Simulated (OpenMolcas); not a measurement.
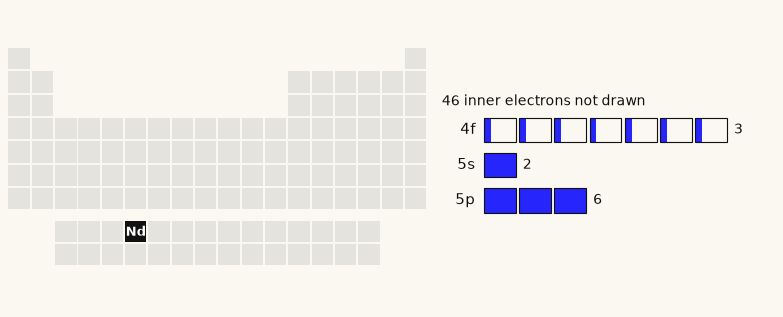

**Figure 1.** Left, the place of neodymium in the periodic table; right, the outer shells of the leading configuration of the lowest level: a box for each of the 2l + 1 orbitals, shaded by the share of the shell that is filled, with the electron count at the right.

# Nd³⁺: multiconfigurational calculation (part 1 of 2)

- system: Nd³⁺, among 4 point charges of −2 e at 2.38 Å, tetrahedron (Td), whose field is part of the energies.
- method: state-averaged CASSCF, active space 3 electrons in the shell 4f, basis ANO-RCC-VDZP, DKH2 scalar Hamiltonian, spin-orbit coupling by RASSI with atomic mean-field integrals (OpenMolcas)

### Key numbers

- outcome: converged
- energy of the lowest spin-free term: −9620.08277 hartree
- energy of the lowest spin-orbit level: −9620.09958 hartree
- largest spread among components of a term: 0.0 cm⁻¹
- hardware: 1 CPU thread, shared host
- wall time: 41 s

### Notes

Without dynamic correlation the splittings between terms come out too large, often by 20 to 50 %. Limits: high states of lower spin left out of the spin-orbit mixing; point charges have no covalency; spin-free states above about 49,000 cm⁻¹ are left out of the spin-orbit step.

### The input
```
&GATEWAY
Coord
1

Nd 0.0 0.0 0.0
Basis=ANO-RCC-VDZP
Group=NoSym
NoMove
AngMom=0.0 0.0 0.0
AMFI
XField
4 Angstrom 0
1.374094 1.374094 1.374094 -2.000000
1.374094 -1.374094 -1.374094 -2.000000
-1.374094 1.374094 -1.374094 -2.000000
-1.374094 -1.374094 1.374094 -2.000000
&SEWARD
&RASSCF
FileOrb=start.orb
Symmetry=1
Spin=4
nActEl=3 0 0
Inactive=27
Ras2=7
CIRoot=35 35 1
SDav=35
CIMx=300
Iter=120 100
PrWF=0.3
OrbListing=Nothing
MaxOrb=0
>>> COPY $Project.JobIph JOB001
&RASSCF
FileOrb=start.orb
Symmetry=1
Spin=2
nActEl=3 0 0
Inactive=27
Ras2=7
CIRoot=112 112 1
SDav=112
CIMx=300
Iter=120 100
PrWF=0.3
OrbListing=Nothing
MaxOrb=0
CIOnly
>>> COPY $Project.JobIph JOB002
&RASSI
NrOfJobIphs=2 35 89
1 2 3 4 5 6 7 8 9 10 11 12 13 14 15 16 17 18 19 20 21 22 23 24 25 26 27
28 29 30 31 32 33 34 35
1 2 3 4 5 6 7 8 9 10 11 12 13 14 15 16 17 18 19 20 21 22 23 24 25 26 27
28 29 30 31 32 33 34 35 36 37 38 39 40 41 42 43 44 45 46 47 48 49 50 51
52 53 54 55 56 57 58 59 60 61 62 63 64 65 66 67 68 69 70 71 72 73 74 75
76 77 78 79 80 81 82 83 84 85 86 87 88 89
IphNames
JOB001
JOB002
EJob
SpinOrbit
DIPRint=1.0
SOCoupling=1000.0
Subsets=2
Property=9
'ANGMOM' 1 'ANGMOM' 2 'ANGMOM' 3 'MLTPL  1' 1 'MLTPL  1' 2 'MLTPL  1' 3
'AMFI' 1 'AMFI' 2 'AMFI' 3
SOProperty=3
'ANGMOM' 1 'ANGMOM' 2 'ANGMOM' 3
```

The file start.orb holds starting orbitals from an earlier step. A driver script formed the levels outside the program, from RASSI's spin-orbit matrix and the active-space energies, averaged over the components of each term or state.

Launched with:
```bash
OMP_NUM_THREADS=1 MOLCAS_MEM=2252 MOLCAS_PROJECT=a pymolcas a.inp > a.log  # once for each step of the input, in one work folder
```

### Log (extracts)
```
--- SEWARD ---
Basis set label: ND.ANO-RCC...7S6P4D2F1G.

      Electronic valence basis set:
      ------------------
      Associated Effective Charge  60.000000 au
      Associated Actual Charge     60.000000 au
      Nuclear Model: Point charge

      Shell  nPrim  nBasis  Cartesian Spherical Contaminant
         s      25       7        X
         p      22       6        X
         d      15       4                 X
         f      11       2                 X
         g       4       1                 X
                  Relativistic Douglas-Kroll-Hess integrals:
                    - DKH order of Hamiltonian: 2
                    - DKH order of Properties : 0
                  Atomic mean-field integrals
--- RASSCF ---
Wave function specifications:
      -----------------------------

      Number of closed shell electrons          54
      Number of electrons in active shells       3
      Max number of holes in RAS1 space          0
      Max nr of electrons in RAS3 space          0
      Number of inactive orbitals               27
      Number of active orbitals                  7
      Number of secondary orbitals              34
      Spin quantum number                      1.5
      State symmetry                             1
Orbital specifications:
      -----------------------

      Symmetry species                           1
                                                 a
      Frozen orbitals                            0
      Inactive orbitals                         27
      Active orbitals                            7
      RAS1 orbitals                              0
      RAS2 orbitals                              7
      RAS3 orbitals                              0
      Secondary orbitals                        34
      Deleted orbitals                           0
      Number of basis functions                 68
      Number of CSFs                            35
      Number of root(s) required                35
      Iter CI   SX   CI       RASSCF       Energy    max ROT     max BLB   max BLB  Level Ln srch  Step   QN
          iter iter root      energy       change     param      element    value   shift minimum  type update
 Nr of preliminary CI iterations:   1
      Total energies have been shifted. Add                -9000.00 au
        1   1    9    0  -619.91697804    0.00E+00  -7.98E-02   26  41 1 -2.04E-01*  0.37   0.00    SX    NO
        2   1    9    0  -620.00689267   -8.99E-02* -2.87E-02   23  52 1  6.21E-02*  0.61   0.00    SX    NO
        3   1    8    0  -620.01470374   -7.81E-03*  4.19E-03   27  43 1  1.66E-02*  0.55   0.00    SX    NO
        4   1    8    0  -620.01553305   -8.29E-04* -2.22E-03   27  43 1  8.56E-03*  0.57   0.00    SX    NO
        5   1    7    0  -620.01567089   -1.38E-04*  2.16E-03   27  43 1  4.49E-03*  0.57   1.46    QN   YES
        6   1    6    0  -620.01571157   -4.07E-05*  2.62E-04   27  43 1  5.61E-04*  0.57   1.08    QN   YES
        7   1    5    0  -620.01571269   -1.12E-06*  1.12E-04   26  38 1 -2.37E-04*  0.57   1.43    LS   YES
        8   1    6    0  -620.01571280   -1.11E-07*  6.69E-05   26  38 1 -1.86E-04*  0.57   1.00    QN   YES
        9   1    5    0  -620.01571287   -6.90E-08*  2.68E-05   26  38 1 -4.08E-05   0.57   1.22    QN   YES
       10   1    4    0  -620.01571287   -3.33E-09  -7.18E-06   27  42 1 -6.32E-06   0.57   1.10    QN   YES
      Convergence after 10 iterations
       11   1    4    0  -620.01571287   -2.18E-10  -7.18E-06   27  42 1 -2.95E-06   0.57   1.10    QN   YES
      Natural orbitals and occupation numbers for root  1
      sym 1:   0.501161   0.201035   0.431828   0.431828   0.431828   0.501161   0.501161
      Natural orbitals and occupation numbers for root  2
      sym 1:   0.590296   0.096111   0.448579   0.184271   0.373793   0.794937   0.512012
      Natural orbitals and occupation numbers for root  3
      sym 1:   0.796157   0.538225   0.187123   0.629012   0.069176   0.344397   0.435911
::    RASSCF root number  1 Total energy:  -9620.08276988
::    RASSCF root number  2 Total energy:  -9620.08264249
::    RASSCF root number  3 Total energy:  -9620.08264249
::    RASSCF root number  4 Total energy:  -9620.08264249
::    RASSCF root number  5 Total energy:  -9620.08248480
::    RASSCF root number  6 Total energy:  -9620.08248480
::    RASSCF root number  7 Total energy:  -9620.08248480
::    RASSCF root number  8 Total energy:  -9620.08216788
::    RASSCF root number  9 Total energy:  -9620.08181525
::    RASSCF root number 10 Total energy:  -9620.08181525
::    RASSCF root number 11 Total energy:  -9620.08181525
::    RASSCF root number 12 Total energy:  -9620.08174870
::    RASSCF root number 13 Total energy:  -9620.08174870
::    RASSCF root number 14 Total energy:  -9620.01652129
::    RASSCF root number 15 Total energy:  -9620.01582595
::    RASSCF root number 16 Total energy:  -9620.01582595
::    RASSCF root number 17 Total energy:  -9620.01582595
::    RASSCF root number 18 Total energy:  -9620.01574667
::    RASSCF root number 19 Total energy:  -9620.01535126
::    RASSCF root number 20 Total energy:  -9620.01535126
::    RASSCF root number 21 Total energy:  -9620.01535126
::    RASSCF root number 22 Total energy:  -9619.97868039
::    RASSCF root number 23 Total energy:  -9619.97825043
::    RASSCF root number 24 Total energy:  -9619.97825043
::    RASSCF root number 25 Total energy:  -9619.97825043
::    RASSCF root number 26 Total energy:  -9619.97793748
::    RASSCF root number 27 Total energy:  -9619.97793748
::    RASSCF root number 28 Total energy:  -9619.97660009
::    RASSCF root number 29 Total energy:  -9619.97660009
::    RASSCF root number 30 Total energy:  -9619.97660009
--- RASSCF ---
Wave function specifications:
      -----------------------------

      Number of closed shell electrons          54
      Number of electrons in active shells       3
      Max number of holes in RAS1 space          0
      Max nr of electrons in RAS3 space          0
      Number of inactive orbitals               27
      Number of active orbitals                  7
      Number of secondary orbitals              34
      Spin quantum number                      0.5
      State symmetry                             1
Orbital specifications:
      -----------------------

      Symmetry species                           1
                                                 a
      Frozen orbitals                            0
      Inactive orbitals                         27
      Active orbitals                            7
      RAS1 orbitals                              0
      RAS2 orbitals                              7
      RAS3 orbitals                              0
      Secondary orbitals                        34
      Deleted orbitals                           0
      Number of basis functions                 68
      Number of CSFs                           112
      Number of root(s) required               112
      Iter CI   SX   CI       RASSCF       Energy    max ROT     max BLB   max BLB  Level Ln srch  Step   QN
          iter iter root      energy       change     param      element    value   shift minimum  type update
 Nr of preliminary CI iterations:   1
        1   1    0    0 -9619.91507000    0.00E+00   0.00E+00   31  56 1 -6.06E-03*  0.00   0.00    SX    NO
      Natural orbitals and occupation numbers for root  1
      sym 1:   0.404263   0.411499   0.392769   0.440336   0.420018   0.475416   0.455698
      Natural orbitals and occupation numbers for root  2
      sym 1:   0.473434   0.392971   0.451092   0.448366   0.402938   0.423563   0.407637
      Natural orbitals and occupation numbers for root  3
      sym 1:   0.436315   0.392857   0.405663   0.478290   0.414089   0.418165   0.454620
::    RASSCF root number  1 Total energy:  -9620.01692730
::    RASSCF root number  2 Total energy:  -9620.01692730
::    RASSCF root number  3 Total energy:  -9620.01692730
::    RASSCF root number  4 Total energy:  -9620.01687232
::    RASSCF root number  5 Total energy:  -9620.01687232
::    RASSCF root number  6 Total energy:  -9620.01660126
::    RASSCF root number  7 Total energy:  -9620.01660126
::    RASSCF root number  8 Total energy:  -9620.01660126
::    RASSCF root number  9 Total energy:  -9620.01649379
::    RASSCF root number 10 Total energy:  -9620.01649379
::    RASSCF root number 11 Total energy:  -9620.01649379
::    RASSCF root number 12 Total energy:  -9619.99516021
::    RASSCF root number 13 Total energy:  -9619.99516021
::    RASSCF root number 14 Total energy:  -9619.99516021
::    RASSCF root number 15 Total energy:  -9619.99509244
::    RASSCF root number 16 Total energy:  -9619.99509244
::    RASSCF root number 17 Total energy:  -9619.99503508
::    RASSCF root number 18 Total energy:  -9619.99503508
::    RASSCF root number 19 Total energy:  -9619.99503508
::    RASSCF root number 20 Total energy:  -9619.99497440
::    RASSCF root number 21 Total energy:  -9619.98392866
::    RASSCF root number 22 Total energy:  -9619.98392866
::    RASSCF root number 23 Total energy:  -9619.98392866
::    RASSCF root number 24 Total energy:  -9619.98371134
::    RASSCF root number 25 Total energy:  -9619.98371134
::    RASSCF root number 26 Total energy:  -9619.98360779
::    RASSCF root number 27 Total energy:  -9619.98360779
::    RASSCF root number 28 Total energy:  -9619.98360779
::    RASSCF root number 29 Total energy:  -9619.98345220
::    RASSCF root number 30 Total energy:  -9619.98282235
```

(Continued in part 2.)
